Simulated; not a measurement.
# LiSiNO: the ¹⁷O central transition at 9.4 and 18.8 T

LiSiNO in the orthorhombic space group Pca2₁. The field gradients at the nuclei come from a PBEsol calculation by the program. ¹⁷O has spin 5/2. Drawn is its central transition under fast spinning, to second order in the quadrupolar coupling, with 0.48 ppm of broadening; dotted lines mark the isotropic shift.

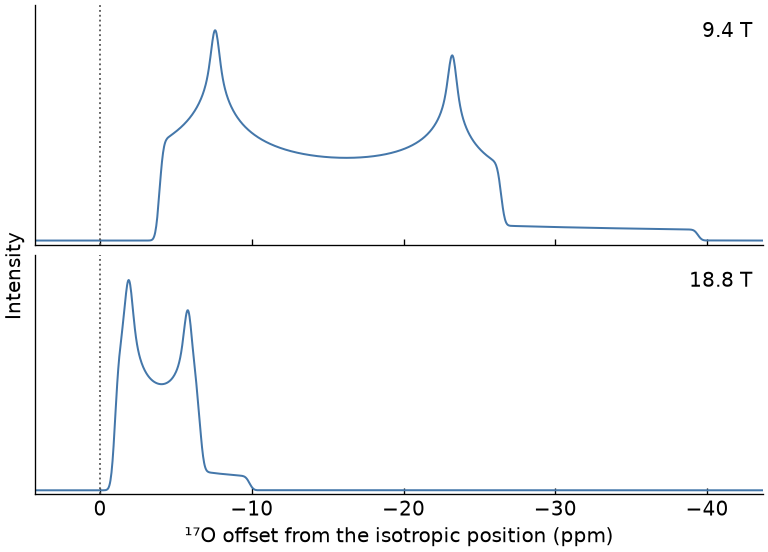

| site | neighbours | atoms in the computed cell | C_Q (MHz) | η |
| --- | --- | --- | --- | --- |
| O | one Si and three Li at 1.61 to 1.96 Å | 4 | 2.78 | 0.16 |

One site gives one such line: its steps and horns come from crystallites in all orientations, not from several sites. In silica, couplings of ¹⁷O computed this way come out about a tenth above measured ones. The second-order effect pulls the line to the right of its isotropic position, the centre of gravity of O by 15.8 ppm at 9.4 T and by 4.0 ppm at 18.8 T. In ppm it falls with the square of the field, so the width shrinks by the same factor, 4.0.

Run time: 4.3 s on 4 threads of Arm Neoverse V1, shared host (SCF and fields at the nuclei, PBEsol, LiSiNO, 16 atoms, k-mesh 4×3×4, cutoff 420 eV).
